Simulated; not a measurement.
# Structure of WO₃

WO₃ (space group Pm3̄m, No. 221), with a = 3.800 Å. Cell and atoms were relaxed with PBEsol.

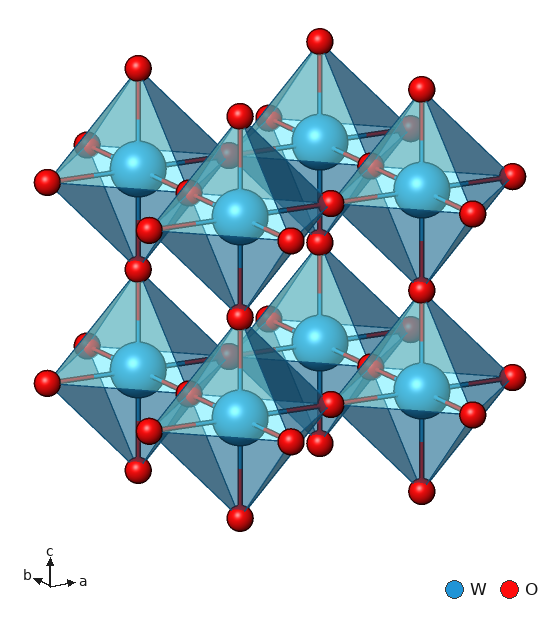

The W atoms sit inside the shaded polyhedra. The frame is the conventional cell. Atoms beyond the cell are drawn where they complete the neighbours of those inside.

Around each W lie six O, at the corners of a regular octahedron, 1.90 Å away. The WO₆ octahedra share corners with one another. Each O is bound to two W. The bonds link all atoms into one three-dimensional net.

With 1 formula unit in a cell of 54.9 Å³ the density is 7.02 g/cm³. The run says nothing on whether this crystal structure is the stable one.

Measured cost: 8.7 s on 2 threads of Arm Neoverse V1, shared host (cell relaxation, PBEsol, WO3, 4 atoms, k-mesh 10×10×10, cutoff 420 eV).
